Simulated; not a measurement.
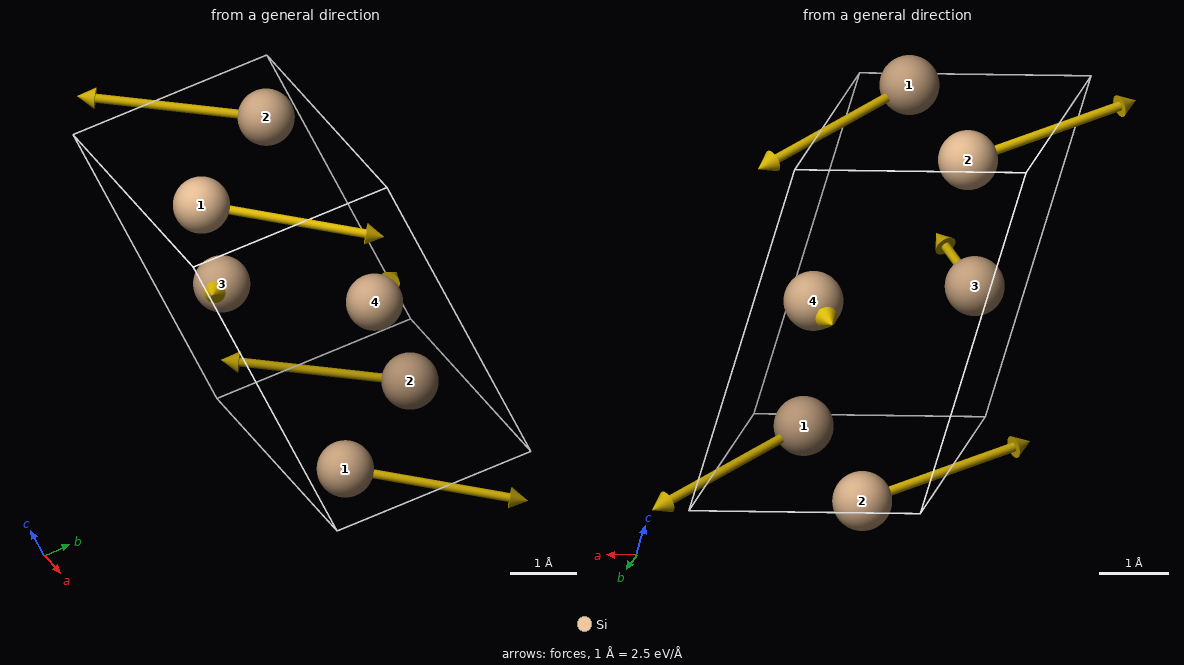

The figure gives a spheres-only picture of the atoms, viewed from two general directions. The frame is the cell (the run's own, in a reduced setting); atoms at its boundary are shown with their periodic copies. The arrows are the computed forces on the atoms.

System: Si. Theory: DFT r2SCAN, scalar-relativistic, plane waves, PAW. Numerical settings: a 500 eV plane-wave basis, k-points about 0.19 Å⁻¹ apart, Gaussian smearing of 0.15 eV, no spin polarisation.

Question: Are the atoms in equilibrium?

Answer: No. The atoms still feel forces of up to about 6.3 eV/Å, far above a usual threshold of 0.01 to 0.03 eV/Å.

Source of the structure: a structure listed in the Materials Project. The cell was then strained or its atoms displaced on purpose. An electronic-structure calculation with the program was run on it.

Timing: the r2SCAN single point behind this (4 atoms in its input) took 42 s (wall time) on 2 threads of Intel Xeon Platinum 8488C (Sapphire Rapids), with a peak memory of 0.98 GiB. The host was shared, so the time is rough. The program was a development build.
